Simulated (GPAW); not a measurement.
# Magnetic state of Nd2O3 from several starts, part 2 of 2

Aim: find out whether Nd2O3 carries moments, and which collinear order costs least.

GPAW 26.7.0; PBE with U = 6 eV on Nd f; plane waves with GPAW's PAW setups, scalar-relativistic.

So far. Step 2 (Order 1, typed as ferro ++): After 38 cycles the largest moment stands at 2.93 μB. Step 3 (Run 2 (antiferro +-)): It lies 0.376 meV a seeded atom under the first start, and its largest moment is 2.93 μB against 2.93 μB.

## Step 4: Order 3, typed as antiferro q=(0,0,1/2) +-+-

Another pattern of signs weighs the neighbour shells otherwise.

This order needs a doubled cell of 10 atoms. Its mesh is chosen so that both cells sample the same points.

Contents of order3.py:

```python
import json
import numpy as np
from ase import Atoms
from ase.parallel import paropen, parprint
from gpaw import GPAW

atoms = Atoms(['Nd', 'Nd', 'Nd', 'Nd', 'O', 'O', 'O', 'O', 'O', 'O'],
    cell=[[3.84716233, 0.0, 0.0],
         [-1.92358116, 3.33174031, 0.0],
         [0.0, 0.0, 12.04083086]],
    scaled_positions=[[0.66666667, 0.33333333, 0.37606997],
         [0.66666667, 0.33333333, 0.87606997],
         [0.33333333, 0.66666667, 0.12393003],
         [0.33333333, 0.66666667, 0.62393003],
         [0.66666667, 0.33333333, 0.17741858],
         [0.66666667, 0.33333333, 0.67741858],
         [0.33333333, 0.66666667, 0.32258142],
         [0.33333333, 0.66666667, 0.82258142],
         [0.0, 0.0, 0.0],
         [0.0, 0.0, 0.5]],
    pbc=True,
    magmoms=[3.0, -3.0, 3.0, -3.0, 0.0, 0.0, 0.0, 0.0, 0.0, 0.0])
atoms.calc = GPAW(mode={'name': 'pw', 'ecut': 700},
    xc='PBE',
    kpts={'size': (8, 8, 3), 'gamma': True},
    occupations={'name': 'fermi-dirac', 'width': 0.1},
    convergence={'density': 1e-05, 'energy': 1e-05},
    maxiter=200,
    setups={'Nd': ':f,6.0'},
    symmetry={'tolerance': 1e-4},
    txt='order3.txt')
e = atoms.get_potential_energy(force_consistent=True)
res = {'free_energy': e, 'energy_sigma0': atoms.get_potential_energy(), 'fermi_energy': atoms.calc.get_fermi_level()}
res['moments'] = atoms.get_magnetic_moments().tolist()
res['total'] = atoms.get_magnetic_moment()
parprint('site moments (muB):', np.round(res['moments'], 3))
parprint(f"total moment: {res['total']:.3f} muB")
parprint(f'free energy: {e:.6f} eV')
atoms.calc.write('order3.gpw')
with paropen('results.json', 'w') as f:
    json.dump(res, f)
```

On the command line:

```
OMP_NUM_THREADS=1 mpirun -n 4 gpaw python order3.py > order3.log
```

Numbers of over 12 decimals in the logs are rounded to 6 here.

What it wrote:

```text
site moments (muB): [ 2.933 -2.933  2.933 -2.933 -0.023  0.023 -0.023  0.023 -0.    -0.   ]
total moment: 0.000 muB
free energy: -83.275895 eV

--- order3.txt ---
Input parameters:
  mode=PW(ecut=700),
  convergence={'density': 1e-05, 'energy': 1e-05},
  kpts=MonkhorstPack(size=(8, 8, 3), gamma=True),
  maxiter=200,
  occupations=Occupations(name='fermi-dirac', width=0.1),
  setups={'Nd': ':f,6.0'},
[...]
|         53 |        12.619 |     0.000 |        12.619 |     0.000 |
|        ... |               |           |               |           |
|         59 |        13.484 |     0.000 |        13.484 |     0.000 |

Gap: 3.686 eV
Transition (v -> c):
  (s=0, k=0, n=45, [0.00, 0.00, 0.00]) -> (s=1, k=23, n=46, [0.50, 0.50, 0.00])
Direct/indirect transitions are different
Direct gap: 3.957 eV
Transition at: (s=0->1, k=23, n=45, [0.50, 0.50, 0.00])

[key lines of the parts left out:]
Free energy:     -83.275895
Converged in 42 steps
dipole moment: (-10.812835, -18.728380, -33.841906)  # |e|*Ang
Fermi level: 9.907
```

Run time: 6.1 min. Hardware: 4 MPI ranks of Arm Neoverse V2, shared host; peak memory 1.7 GiB.

Spin moment in the augmentation sphere by atom:

```csv
atom,spin moment in the augmentation sphere (μB)
Nd1,2.93
Nd2,-2.93
Nd3,2.93
Nd4,-2.93
O5,-0.02
O6,0.02
O7,-0.02
O8,0.02
O9,0.00
O10,0.00
```

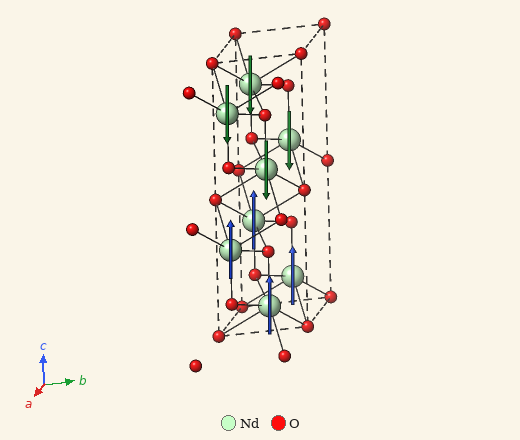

Spin moment in the augmentation sphere as arrows, the longest 2.93 μB. Up and down stand for the sign. Arrows give size and sign along the axis of quantisation, drawn up and down the page. The two directions have two colours. Bonds to atoms that aren't drawn are left out. 2×1×1 cells are drawn. Some periodic images of atoms are drawn too.

This step gave:

* magnetization: 0 μB
* final state: antiferromagnetic

It lies 0.173 meV a seeded atom under the first start, and its largest moment is 2.93 μB against 2.93 μB.

## Step 5: Start 4: antiferro q=(0,0,1/2) +--+

Another pattern of signs weighs the neighbour shells otherwise.

This order needs a doubled cell of 10 atoms. Its mesh is chosen so that both cells sample the same points.

order4.py is the script of step 4 with these lines changed:

```diff
@@ -21,3 +21,3 @@
     pbc=True,
-    magmoms=[3.0, -3.0, 3.0, -3.0, 0.0, 0.0, 0.0, 0.0, 0.0, 0.0])
+    magmoms=[3.0, -3.0, -3.0, 3.0, 0.0, 0.0, 0.0, 0.0, 0.0, 0.0])
 atoms.calc = GPAW(mode={'name': 'pw', 'ecut': 700},
@@ -30,3 +30,3 @@
     symmetry={'tolerance': 1e-4},
-    txt='order3.txt')
+    txt='order4.txt')
 e = atoms.get_potential_energy(force_consistent=True)
@@ -38,3 +38,3 @@
 parprint(f'free energy: {e:.6f} eV')
-atoms.calc.write('order3.gpw')
+atoms.calc.write('order4.gpw')
 with paropen('results.json', 'w') as f:
```

On the command line:

```
OMP_NUM_THREADS=1 mpirun -n 4 gpaw python order4.py > order4.log
```

What it wrote:

```text
site moments (muB): [ 2.934 -2.934 -2.934  2.934  0.015 -0.015 -0.015  0.015  0.022 -0.022]
total moment: -0.000 muB
free energy: -83.277024 eV

--- order4.txt ---
Input parameters:
  mode=PW(ecut=700),
  convergence={'density': 1e-05, 'energy': 1e-05},
  kpts=MonkhorstPack(size=(8, 8, 3), gamma=True),
  maxiter=200,
  occupations=Occupations(name='fermi-dirac', width=0.1),
  setups={'Nd': ':f,6.0'},
[...]
|         53 |        12.649 |     0.000 |        12.649 |     0.000 |
|        ... |               |           |               |           |
|         59 |        13.527 |     0.000 |        13.527 |     0.000 |

Gap: 3.671 eV
Transition (v -> c):
  (s=0, k=0, n=45, [0.00, 0.00, 0.00]) -> (s=0, k=23, n=46, [0.50, 0.50, 0.00])
Direct/indirect transitions are different
Direct gap: 3.908 eV
Transition at: (s=1->0, k=23, n=45, [0.50, 0.50, 0.00])

[key lines of the parts left out:]
Free energy:     -83.277024
Converged in 44 steps
dipole moment: (-10.812808, -18.728333, -33.841820)  # |e|*Ang
Fermi level: 9.886
```

Elapsed: 6.9 min, on 4 MPI ranks; peak memory 1.6 GiB; 28 min of CPU time.

Numbers from this step:

```
magnetization  : 0 μB
final state    : antiferromagnetic
largest moment : 2.934 μB
```

It lies 0.455 meV a seeded atom under the first start, and its largest moment is 2.93 μB against 2.93 μB.

## Step 6: Order 5, typed as no spin polarisation

A run without seeds gives the energy of the state without moments.

Contents of nospin.py:

```python
import json
import numpy as np
from ase import Atoms
from ase.parallel import paropen, parprint
from gpaw import GPAW

atoms = Atoms(['Nd', 'Nd', 'O', 'O', 'O'],
    cell=[[3.84716233, 0.0, 0.0],
         [-1.92358116, 3.33174031, 0.0],
         [0.0, 0.0, 6.02041543]],
    scaled_positions=[[0.66666667, 0.33333333, 0.75213994],
         [0.33333333, 0.66666667, 0.24786006],
         [0.66666667, 0.33333333, 0.35483716],
         [0.33333333, 0.66666667, 0.64516284],
         [0.0, 0.0, 0.0]],
    pbc=True)
atoms.calc = GPAW(mode={'name': 'pw', 'ecut': 700},
    xc='PBE',
    kpts={'size': (8, 8, 6), 'gamma': True},
    occupations={'name': 'fermi-dirac', 'width': 0.1},
    convergence={'density': 1e-05, 'energy': 1e-05},
    maxiter=200,
    setups={'Nd': ':f,6.0'},
    symmetry={'tolerance': 1e-4},
    txt='nospin.txt')
e = atoms.get_potential_energy(force_consistent=True)
res = {'free_energy': e, 'energy_sigma0': atoms.get_potential_energy(), 'fermi_energy': atoms.calc.get_fermi_level()}
parprint(f'free energy: {e:.6f} eV')
atoms.calc.write('nospin.gpw')
with paropen('results.json', 'w') as f:
    json.dump(res, f)
```

On the command line:

```
OMP_NUM_THREADS=1 mpirun -n 4 gpaw python nospin.py > nospin.log
```

What it wrote:

```text
free energy: -32.941648 eV

--- nospin.txt ---
Input parameters:
  mode=PW(ecut=700),
  convergence={'density': 1e-05, 'energy': 1e-05},
  kpts=MonkhorstPack(size=(8, 8, 6), gamma=True),
  maxiter=200,
  occupations=Occupations(name='fermi-dirac', width=0.1),
  setups={'Nd': ':f,6.0'},
  symmetry=Symmetry(tolerance=0.0001),
  xc=XC(name='PBE')

Diagonalizing LCAO Hamiltonian
Converting LCAO to pw mode

         O   Nd

[...]
|        ... |               |           |
|         14 |         5.429 |     2.000 |
|         15 |         5.524 |     2.000 |
|         16 |         5.983 |     2.000 |
|         17 |         7.085 |     2.000 |
[...]
|         27 |        12.946 |     0.000 |
|         28 |        13.256 |     0.000 |
|         29 |        13.256 |     0.000 |
|        ... |               |           |
|         31 |        13.331 |     0.000 |

No gap
No difference between direct/indirect transitions

[key lines of the parts left out:]
Free energy:     -32.941648
Converged in 39 steps
dipole moment: (-5.408112, -9.367124, -16.926283)  # |e|*Ang
Fermi level: 9.258
```

Elapsed: 94 s, on 4 MPI ranks; peak memory 1 GiB; 6.3 min of CPU time.

This step gave:

```yaml
final_state: non-magnetic (no spin polarisation)
```

It lies 4348 meV a seeded atom over the first start.

## Step 7: The states side by side

These are free energies at a smearing of 0.1 eV, so its entropy term is in the differences. They are divided by the number of seeded atoms, so that cells of unlike size compare. Wavevectors q in the names are fractions of the reciprocal vectors of the first run's cell.

Orders:

```csv
start,final state,typed order kept,energy over the lowest (meV a seeded atom),largest site moment (μB),net moment (μB a primitive cell),mesh matched,CPU time (s)
ferro ++,ferromagnetic,yes,0.4555,2.934,6,yes,701.1
antiferro +-,antiferromagnetic,yes,0.07929,2.933,0,yes,565.2
"antiferro q=(0,0,1/2) +-+-",antiferromagnetic,yes,0.2823,2.933,0,yes,1458
"antiferro q=(0,0,1/2) +--+",antiferromagnetic,yes,0,2.934,0,yes,1658
no spin polarisation,non-magnetic,-,4348,0,0,yes,376.1
```

## Step 8: Results

| Quantity | Value |
| --- | --- |
| lowest state found | antiferromagnetic (typed antiferro q=(0,0,1/2) +--+) |
| largest site moment | 2.93 μB |
| next state | antiferromagnetic, 0.0793 meV a seeded atom higher |
| run without spin seeds, over the lowest | 4348 meV a seeded atom |

In words: The lowest state found is antiferromagnetic, reached from the start antiferro q=(0,0,1/2) +--+, with moments up to 2.93 μB. The two lowest states lie so close that the mesh, the functional or spin–orbit coupling could swap them. Under a U a spinless open shell is left with part-filled orbitals, which the U penalises, so its energy is no clean measure of what the moments gain. This is the lowest of 5 finished starts, no proof of the ground state. Open f shells have many stationary orbital fillings, so the state need not be the lowest, and spin-only moments miss the orbital part.

[Logs and program files are shortened in this print: banners, set-up blocks, solver, clock and traceback lines can be left out without a mark of their own.]

[Logs are printed without paths, hosts, clocks, repeated set-up lines and the standing remarks that a program may print on its own settings, such as how far it seeks lower states.]

[Hosts, paths, dates, database ids (printed as entryN), source tags and the programs' standing remarks are cut or masked in the printed files.]

[Where a cell is said to come from a database of computed structures, the database is the Materials Project.]
